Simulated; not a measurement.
# C12H16HfO2: single points with varied inputs, part 2 of 2

Gaussian basis; the settings change from run to run. The steps go on from the part before.

### 6 SPW92/def2-mTZVP

Set apart from the defaults: unrestricted orbitals, atoms shaken by 0.03 Å.

File in.yaml:

```yaml
crystal:
  periodic: [false, false, false]
  atoms:
    - {symbol: C, position_ang: [-2.421428, 2.176432, 1.582711]}
    - {symbol: C, position_ang: [-1.160915, 2.224534, 0.695679]}
    - {symbol: C, position_ang: [0.230313, 2.205969, 1.257635]}
    - {symbol: C, position_ang: [1.037640, 2.216056, 0.189026]}
    - {symbol: C, position_ang: [0.331246, 2.242722, -1.015137]}
    - {symbol: C, position_ang: [-1.076753, 2.179212, -0.626544]}
    - {symbol: Hf, position_ang: [-0.042146, 0.025752, 0.046039]}
    - {symbol: O, position_ang: [-1.495402, -0.654735, -1.211421]}
    - {symbol: O, position_ang: [-0.720657, -0.493584, 1.832373]}
    - {symbol: C, position_ang: [2.246579, -0.431686, -0.993695]}
    - {symbol: C, position_ang: [2.310923, -0.844488, 0.311982]}
    - {symbol: C, position_ang: [1.493001, -1.977751, 0.520901]}
    - {symbol: C, position_ang: [0.871349, -2.315009, -0.647414]}
    - {symbol: C, position_ang: [-0.022710, -3.457959, -0.951375]}
    - {symbol: C, position_ang: [1.422197, -1.365234, -1.647930]}
    - {symbol: H, position_ang: [-3.310378, 1.939025, 0.909973]}
    - {symbol: H, position_ang: [-2.519596, 3.165534, 2.109711]}
    - {symbol: H, position_ang: [-2.395199, 1.316551, 2.330924]}
    - {symbol: H, position_ang: [0.440001, 2.127052, 2.322326]}
    - {symbol: H, position_ang: [2.158084, 2.251237, 0.267712]}
    - {symbol: H, position_ang: [0.692374, 2.261181, -1.984997]}
    - {symbol: H, position_ang: [-1.880007, 2.158965, -1.359209]}
    - {symbol: H, position_ang: [-2.352691, -0.332551, -1.229676]}
    - {symbol: H, position_ang: [-0.846336, -1.457585, 2.140833]}
    - {symbol: H, position_ang: [2.692129, 0.367069, -1.459086]}
    - {symbol: H, position_ang: [2.885904, -0.347687, 1.120438]}
    - {symbol: H, position_ang: [1.446001, -2.541391, 1.472112]}
    - {symbol: H, position_ang: [0.406338, -4.254053, -1.584907]}
    - {symbol: H, position_ang: [-0.944433, -3.100670, -1.511019]}
    - {symbol: H, position_ang: [-0.399953, -3.920793, 0.003869]}
    - {symbol: H, position_ang: [1.030020, -1.329523, -2.644819]}
basis:
  gaussian: {orbitals: def2-mTZVP}
magnetization: {spin_polarized: true, initial_magnetization: 0}
hamiltonian: {xc: {name: SPW92}}
```

The run is started by

```sh
dft run in.yaml --threads 11 --pin off --events-out ev --progress --plain --max-ram 174080MiB --backend cuda --devices 0, --max-vram 75GiB
```

The program printed:

```text
Functional definition: SPW92
  name "SPW92"
  cite "Dirac, Proc. Camb. Phil. Soc. 26, 376 (1930) doi:10.1017/S0305004100016108"
  cite "Slater, Phys. Rev. 81, 385 (1951) doi:10.1103/PhysRev.81.385"
  cite "Perdew & Wang, Phys. Rev. B 45, 13244 (1992) doi:10.1103/PhysRevB.45.13244"
  exchange = slater_x
  correlation = pw_c
3544 factors; their error is unknown
mean field evaluation 1: about -17912.3730 eV, gradient 1.1e2 eV
mean field evaluation 2: about -17682.1194 eV, gradient 2.4e2 eV
mean field evaluation 4: about -17961.2040 eV, gradient 3.1e1 eV
mean field evaluation 8: about -17965.0037 eV, gradient 5.8e-1 eV
mean field evaluation 16: about -17964.8633 eV, gradient 2.3e-2 eV
mean field -17964.86334265 eV, -660.1965508205 hartree, gradient 2.6e-5 eV, S^2 0.000000; 0 other end points of the search recorded, 0 dependent functions left out
reference -17964.86340618 eV, -660.1965531552 hartree; 58, 58 occupied and 302, 302 virtual orbitals, 3544 factors
Total energy: -17964.86340618 eV, -660.1965531552 hartree
```

Wall time 2.7 s (1 × H100 with 11 threads of AMD EPYC 7R13, shared host).

⟨S²⟩ 0.000.

### 7 revPBE/def2-mTZVPP

Set apart from the defaults: D4 dispersion, high accuracy.

File in.yaml:

```yaml
crystal:
  periodic: [false, false, false]
  atoms:
    - {symbol: C, position_ang: [-2.407923, 2.147366, 1.569346]}
    - {symbol: C, position_ang: [-1.160914, 2.178692, 0.754153]}
    - {symbol: C, position_ang: [0.163464, 2.183535, 1.258527]}
    - {symbol: C, position_ang: [1.059176, 2.239150, 0.175071]}
    - {symbol: C, position_ang: [0.299502, 2.241674, -1.016866]}
    - {symbol: C, position_ang: [-1.064528, 2.217065, -0.650784]}
    - {symbol: Hf, position_ang: [-0.048262, -0.026320, 0.013801]}
    - {symbol: O, position_ang: [-1.479771, -0.694104, -1.205935]}
    - {symbol: O, position_ang: [-0.796016, -0.535005, 1.792856]}
    - {symbol: C, position_ang: [2.219635, -0.469094, -1.008522]}
    - {symbol: C, position_ang: [2.308677, -0.836284, 0.353404]}
    - {symbol: C, position_ang: [1.503553, -1.982282, 0.537447]}
    - {symbol: C, position_ang: [0.899361, -2.319268, -0.689678]}
    - {symbol: C, position_ang: [-0.023948, -3.458516, -0.954376]}
    - {symbol: C, position_ang: [1.342537, -1.368213, -1.642323]}
    - {symbol: H, position_ang: [-3.284259, 1.970248, 0.942757]}
    - {symbol: H, position_ang: [-2.557462, 3.099375, 2.086792]}
    - {symbol: H, position_ang: [-2.355490, 1.353672, 2.317368]}
    - {symbol: H, position_ang: [0.431080, 2.123820, 2.303525]}
    - {symbol: H, position_ang: [2.136405, 2.264263, 0.243371]}
    - {symbol: H, position_ang: [0.687619, 2.274639, -2.024470]}
    - {symbol: H, position_ang: [-1.898631, 2.213781, -1.337911]}
    - {symbol: H, position_ang: [-2.342850, -0.286136, -1.261907]}
    - {symbol: H, position_ang: [-0.858409, -1.442834, 2.086841]}
    - {symbol: H, position_ang: [2.725741, 0.360835, -1.478391]}
    - {symbol: H, position_ang: [2.897888, -0.343639, 1.113093]}
    - {symbol: H, position_ang: [1.363155, -2.507062, 1.471677]}
    - {symbol: H, position_ang: [0.467792, -4.223462, -1.562171]}
    - {symbol: H, position_ang: [-0.912526, -3.114131, -1.487302]}
    - {symbol: H, position_ang: [-0.344244, -3.930819, -0.023673]}
    - {symbol: H, position_ang: [1.029667, -1.330937, -2.675742]}
basis:
  gaussian: {orbitals: def2-mTZVPP}
hamiltonian: {xc: {name: revPBE}, dispersion: d4}
accuracy: high
```

The command is unchanged.

The program printed:

```text
Functional definition: revPBE
  name "revPBE"
  cite "Zhang & Yang, Phys. Rev. Lett. 80, 890 (1998) doi:10.1103/PhysRevLett.80.890"
  cite "Perdew, Burke & Ernzerhof, Phys. Rev. Lett. 77, 3865 (1996) doi:10.1103/PhysRevLett.77.3865"
  parameter kappa = 1.245
  parameter beta = 0.06672455060314922
  exchange = pbe_x(kappa = kappa, mu = beta*pi^2/3)
  correlation = pbe_c(beta = beta)
8702 factors; integrals over basis functions are off by at most 2.6e-6 eV
mean field evaluation 1: about -18065.8281 eV, gradient 1.5e2 eV
mean field evaluation 2: about -17873.7977 eV, gradient 3.1e2 eV
mean field evaluation 4: about -18109.7061 eV, gradient 3.3e1 eV
mean field evaluation 8: about -18111.9498 eV, gradient 4.4e-1 eV
mean field evaluation 16: about -18111.9446 eV, gradient 2.2e-3 eV
mean field -18111.94459796 eV, -665.6016872580 hartree, gradient 4.5e-8 eV, S^2 0.000000; 0 other end points of the search recorded, 0 dependent functions left out
reference -18111.94460596 eV, -665.6016875520 hartree; 58, 58 occupied and 334, 334 virtual orbitals, 8702 factors
Total energy: -18114.75748507 eV, -665.7050589527 hartree
```

Wall time 9.5 s (1 × H100 with 11 threads of AMD EPYC 7R13, shared host).

### 8 r2SCANh/def2-TZVP

Set apart from the defaults: charge +1, multiplicity 2, atoms shaken by 0.08 Å, the search for lower states set to full.

File in.yaml:

```yaml
crystal:
  periodic: [false, false, false]
  atoms:
    - {symbol: C, position_ang: [-2.423432, 2.184810, 1.548275]}
    - {symbol: C, position_ang: [-1.275230, 2.190116, 0.649269]}
    - {symbol: C, position_ang: [0.160171, 2.242259, 1.368250]}
    - {symbol: C, position_ang: [1.161417, 2.098387, 0.250477]}
    - {symbol: C, position_ang: [0.340995, 2.160517, -0.912797]}
    - {symbol: C, position_ang: [-1.076620, 2.167617, -0.503901]}
    - {symbol: Hf, position_ang: [0.266443, -0.130155, 0.151956]}
    - {symbol: O, position_ang: [-1.476395, -0.535469, -1.322666]}
    - {symbol: O, position_ang: [-0.683265, -0.525628, 1.686437]}
    - {symbol: C, position_ang: [2.256852, -0.503521, -1.085409]}
    - {symbol: C, position_ang: [2.154036, -0.708855, 0.352535]}
    - {symbol: C, position_ang: [1.639029, -2.058455, 0.579176]}
    - {symbol: C, position_ang: [1.017851, -2.362150, -0.834358]}
    - {symbol: C, position_ang: [-0.165481, -3.415143, -1.050737]}
    - {symbol: C, position_ang: [1.146136, -1.355069, -1.606518]}
    - {symbol: H, position_ang: [-3.369454, 1.903320, 0.708829]}
    - {symbol: H, position_ang: [-2.648071, 3.047994, 2.181603]}
    - {symbol: H, position_ang: [-2.284781, 1.188682, 2.326576]}
    - {symbol: H, position_ang: [0.504391, 2.287512, 2.333861]}
    - {symbol: H, position_ang: [2.002926, 2.424795, 0.250323]}
    - {symbol: H, position_ang: [0.615130, 2.333476, -2.009343]}
    - {symbol: H, position_ang: [-1.995870, 2.049411, -1.262352]}
    - {symbol: H, position_ang: [-2.292067, -0.231765, -1.281606]}
    - {symbol: H, position_ang: [-0.807283, -1.332947, 2.077613]}
    - {symbol: H, position_ang: [2.709575, 0.248437, -1.534628]}
    - {symbol: H, position_ang: [3.009425, -0.234478, 1.088494]}
    - {symbol: H, position_ang: [1.257582, -2.523620, 1.419769]}
    - {symbol: H, position_ang: [0.511826, -4.095729, -1.636243]}
    - {symbol: H, position_ang: [-0.884231, -3.147560, -1.624160]}
    - {symbol: H, position_ang: [-0.451744, -3.953045, -0.018402]}
    - {symbol: H, position_ang: [1.057330, -1.337646, -2.552723]}
basis:
  gaussian: {orbitals: def2-TZVP}
total_charge: 1
magnetization: {spin_polarized: true, initial_magnetization: 1}
hamiltonian: {xc: {name: r2SCANh}}
scf: {lower_state_search: full}
```

Launched as before.

The program printed, shortened:

```text
Functional definition: r2SCANh
  name "r2SCANh"
  cite "Bursch, Neugebauer, Ehlert & Grimme, J. Chem. Phys. 156, 134105 (2022) doi:10.1063/5.0086040"
  cite "Furness, Kaplan, Ning, Perdew & Sun, J. Phys. Chem. Lett. 11, 8208 (2020) doi:10.1021/acs.jpclett.0c02405"
  cite "Furness, Kaplan, Ning, Perdew & Sun, J. Phys. Chem. Lett. 11, 9248 (2020) doi:10.1021/acs.jpclett.0c03077"
  parent r2scan
[...]
3511 factors; their error is unknown
[...]
mean field -18088.70674323 eV, -664.7477118478 hartree, gradient 3.8e-5 eV, S^2 0.790633; 17 other end points of the search recorded, 0 dependent functions left out
reference -18088.70676329 eV, -664.7477125850 hartree; 58, 57 occupied and 512, 513 virtual orbitals, 3511 factors
Total energy: -18088.70676329 eV, -664.7477125850 hartree
```

It took 39 s on 1 × H100 with 11 threads of AMD EPYC 7R13, shared host.

⟨S²⟩ 0.791.

### 9 PBE/def2-TZVPP

Set apart from the defaults: D3(BJ) dispersion, high accuracy.

File in.yaml:

```yaml
crystal:
  periodic: [false, false, false]
  atoms:
    - {symbol: C, position_ang: [-2.407923, 2.147366, 1.569346]}
    - {symbol: C, position_ang: [-1.160914, 2.178692, 0.754153]}
    - {symbol: C, position_ang: [0.163464, 2.183535, 1.258527]}
    - {symbol: C, position_ang: [1.059176, 2.239150, 0.175071]}
    - {symbol: C, position_ang: [0.299502, 2.241674, -1.016866]}
    - {symbol: C, position_ang: [-1.064528, 2.217065, -0.650784]}
    - {symbol: Hf, position_ang: [-0.048262, -0.026320, 0.013801]}
    - {symbol: O, position_ang: [-1.479771, -0.694104, -1.205935]}
    - {symbol: O, position_ang: [-0.796016, -0.535005, 1.792856]}
    - {symbol: C, position_ang: [2.219635, -0.469094, -1.008522]}
    - {symbol: C, position_ang: [2.308677, -0.836284, 0.353404]}
    - {symbol: C, position_ang: [1.503553, -1.982282, 0.537447]}
    - {symbol: C, position_ang: [0.899361, -2.319268, -0.689678]}
    - {symbol: C, position_ang: [-0.023948, -3.458516, -0.954376]}
    - {symbol: C, position_ang: [1.342537, -1.368213, -1.642323]}
    - {symbol: H, position_ang: [-3.284259, 1.970248, 0.942757]}
    - {symbol: H, position_ang: [-2.557462, 3.099375, 2.086792]}
    - {symbol: H, position_ang: [-2.355490, 1.353672, 2.317368]}
    - {symbol: H, position_ang: [0.431080, 2.123820, 2.303525]}
    - {symbol: H, position_ang: [2.136405, 2.264263, 0.243371]}
    - {symbol: H, position_ang: [0.687619, 2.274639, -2.024470]}
    - {symbol: H, position_ang: [-1.898631, 2.213781, -1.337911]}
    - {symbol: H, position_ang: [-2.342850, -0.286136, -1.261907]}
    - {symbol: H, position_ang: [-0.858409, -1.442834, 2.086841]}
    - {symbol: H, position_ang: [2.725741, 0.360835, -1.478391]}
    - {symbol: H, position_ang: [2.897888, -0.343639, 1.113093]}
    - {symbol: H, position_ang: [1.363155, -2.507062, 1.471677]}
    - {symbol: H, position_ang: [0.467792, -4.223462, -1.562171]}
    - {symbol: H, position_ang: [-0.912526, -3.114131, -1.487302]}
    - {symbol: H, position_ang: [-0.344244, -3.930819, -0.023673]}
    - {symbol: H, position_ang: [1.029667, -1.330937, -2.675742]}
basis:
  gaussian: {orbitals: def2-TZVPP}
hamiltonian: {xc: {name: PBE}, dispersion: d3bj}
accuracy: high
output: {forces: true}
```

Same command.

The program printed, shortened:

```text
Functional definition: PBE
  name "PBE"
  cite "Perdew, Burke & Ernzerhof, Phys. Rev. Lett. 77, 3865 (1996) doi:10.1103/PhysRevLett.77.3865"
  parent pbe
[...]
12882 factors; integrals over basis functions are off by at most 8.4e-6 eV
[...]
mean field -18096.80127326 eV, -665.0451803397 hartree, gradient 2.7e-8 eV, S^2 0.000000; 0 other end points of the search recorded, 0 dependent functions left out
[...]
reference -18096.80127978 eV, -665.0451805793 hartree; 58, 58 occupied and 656, 656 virtual orbitals, 12882 factors
Total energy: -18097.85488497 eV, -665.0838998559 hartree
Atom 0 at    -2.407923     2.147366     1.569346 Å, force     0.009267     0.014852    -0.024178 eV/Å
Atom 1 at    -1.160914     2.178692     0.754153 Å, force    -0.270001     0.035126     0.199336 eV/Å
Atom 2 at     0.163464     2.183535     1.258527 Å, force     0.070001     0.046803     0.284964 eV/Å
[...]
Atom 21 at    -1.898631     2.213781    -1.337911 Å, force    -0.179203    -0.001613    -0.140817 eV/Å
Atom 22 at    -2.342850    -0.286136    -1.261907 Å, force    -0.431853     0.216961    -0.033760 eV/Å
Atom 23 at    -0.858409    -1.442834     2.086841 Å, force    -0.018849    -0.460295     0.149514 eV/Å
Atom 24 at     2.725741     0.360835    -1.478391 Å, force     0.104551     0.174540    -0.096412 eV/Å
Atom 25 at     2.897888    -0.343639     1.113093 Å, force     0.117864     0.106823     0.158675 eV/Å
Atom 26 at     1.363155    -2.507062     1.471677 Å, force    -0.033556    -0.113530     0.194809 eV/Å
Atom 27 at     0.467792    -4.223462    -1.562171 Å, force     0.080620    -0.155340    -0.124427 eV/Å
Atom 28 at    -0.912526    -3.114131    -1.487302 Å, force    -0.182642     0.052467    -0.112715 eV/Å
Atom 29 at    -0.344244    -3.930819    -0.023673 Å, force    -0.070683    -0.099688     0.176641 eV/Å
Atom 30 at     1.029667    -1.330937    -2.675742 Å, force    -0.064275     0.006632    -0.215244 eV/Å
Dipole moment:     0.053075     0.028718    -0.013746 e Å
```

It took 19 s on 1 × H100 with 11 threads of AMD EPYC 7R13, shared host; peak host memory 3.6 GiB.

Largest force 0.484 eV/Å, dipole 0.30 D.

### 10 revPBE/def2-mTZVPP

This run has multiplicity 3, atoms shaken by 0.03 Å.

File in.yaml:

```yaml
crystal:
  periodic: [false, false, false]
  atoms:
    - {symbol: C, position_ang: [-2.428441, 2.161441, 1.532469]}
    - {symbol: C, position_ang: [-1.156423, 2.192011, 0.770255]}
    - {symbol: C, position_ang: [0.118098, 2.160629, 1.278736]}
    - {symbol: C, position_ang: [1.029028, 2.254381, 0.153901]}
    - {symbol: C, position_ang: [0.295658, 2.217832, -1.020084]}
    - {symbol: C, position_ang: [-1.102396, 2.186145, -0.689339]}
    - {symbol: Hf, position_ang: [-0.062672, -0.095557, 0.000823]}
    - {symbol: O, position_ang: [-1.459622, -0.726389, -1.222153]}
    - {symbol: O, position_ang: [-0.821211, -0.556763, 1.823963]}
    - {symbol: C, position_ang: [2.189079, -0.484120, -0.996145]}
    - {symbol: C, position_ang: [2.239965, -0.841932, 0.354279]}
    - {symbol: C, position_ang: [1.479774, -1.959811, 0.562625]}
    - {symbol: C, position_ang: [0.900532, -2.319984, -0.674536]}
    - {symbol: C, position_ang: [-0.013886, -3.439873, -0.950371]}
    - {symbol: C, position_ang: [1.308198, -1.378674, -1.674237]}
    - {symbol: H, position_ang: [-3.267290, 1.984278, 0.913881]}
    - {symbol: H, position_ang: [-2.542725, 3.120652, 2.074974]}
    - {symbol: H, position_ang: [-2.378239, 1.360751, 2.270982]}
    - {symbol: H, position_ang: [0.437802, 2.161694, 2.286928]}
    - {symbol: H, position_ang: [2.119077, 2.289745, 0.224413]}
    - {symbol: H, position_ang: [0.698308, 2.254384, -2.046917]}
    - {symbol: H, position_ang: [-1.918329, 2.255973, -1.350005]}
    - {symbol: H, position_ang: [-2.341599, -0.300848, -1.265994]}
    - {symbol: H, position_ang: [-0.909004, -1.446127, 2.126451]}
    - {symbol: H, position_ang: [2.668415, 0.357131, -1.506909]}
    - {symbol: H, position_ang: [2.906577, -0.297579, 1.097897]}
    - {symbol: H, position_ang: [1.328300, -2.493765, 1.470581]}
    - {symbol: H, position_ang: [0.418134, -4.228810, -1.523842]}
    - {symbol: H, position_ang: [-0.918228, -3.159140, -1.465886]}
    - {symbol: H, position_ang: [-0.322632, -3.906536, -0.032579]}
    - {symbol: H, position_ang: [1.009294, -1.294013, -2.678189]}
basis:
  gaussian: {orbitals: def2-mTZVPP}
magnetization: {spin_polarized: true, initial_magnetization: 2}
hamiltonian: {xc: {name: revPBE}}
```

The command is unchanged.

The program printed, shortened:

```text
Functional definition: revPBE
  name "revPBE"
  cite "Zhang & Yang, Phys. Rev. Lett. 80, 890 (1998) doi:10.1103/PhysRevLett.80.890"
  cite "Perdew, Burke & Ernzerhof, Phys. Rev. Lett. 77, 3865 (1996) doi:10.1103/PhysRevLett.77.3865"
[...]
3766 factors; their error is unknown
[...]
mean field -18107.09609913 eV, -665.4235082125 hartree, gradient 8.4e-6 eV, S^2 2.004488; 10 other end points of the search recorded, 0 dependent functions left out
reference -18107.09620444 eV, -665.4235120825 hartree; 59, 57 occupied and 333, 335 virtual orbitals, 3766 factors
Total energy: -18107.09620444 eV, -665.4235120825 hartree
```

Run time: 15 s. Hardware: 1 × H100 with 11 threads of AMD EPYC 7R13, shared host.

⟨S²⟩ 2.004.

### 11 The runs in one table

```csv
level,charge,multiplicity,geometry,functions,energy (eV),time
BHLYP/def2-TZVP,0,1,shaken,570,-18085.350,4.2 s
wB97/ANO-RCC-VTZP,0,1,shaken,748,-427209.512,32 s
RPBE/ANO-RCC-VTZP,0,3,relaxed,748,-427187.258,47 s
B2GP-PLYP/def2-SVPD,0,1,relaxed,449,-18074.261,8 s
SPW92/def2-mTZVP,0,1,shaken,360,-17964.863,2.7 s
revPBE/def2-mTZVPP,0,1,relaxed,392,-18114.757,9.5 s
r2SCANh/def2-TZVP,1,2,shaken,570,-18088.707,39 s
PBE/def2-TZVPP,0,1,relaxed,714,-18097.855,19 s
revPBE/def2-mTZVPP,0,3,shaken,392,-18107.096,15 s
```

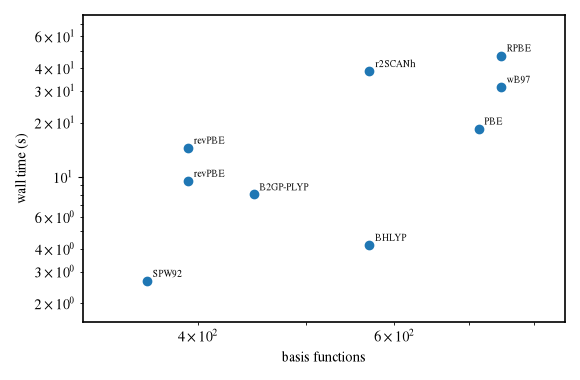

Wall time against the number of basis functions (shared host).

### 12 What came out

The summary covers parts 1 to 2.

| quantity | value |
| --- | --- |
| runs | 9 |
| quickest | SPW92/def2-mTZVP, 2.7 s |
| slowest | RPBE/ANO-RCC-VTZP, 47 s |
| spread of total energies, same state and geometry | 40.5 eV |
| dipole, same state and geometry | 0.30 to 0.63 D |

**Reading.** RPBE/ANO-RCC-VTZP took 18 times as long as SPW92/def2-mTZVP. The jobs differ in tasks and options as well as level. The totals spread over 40 eV; they can't be compared across methods or bases. At the PBE0-D4/def2-TZVP geometry and in the same state, runs without warnings or point charges leave forces up to 0.48 eV/Å (PBE/def2-TZVPP), against 22.7 eV/Å where the atoms were moved.
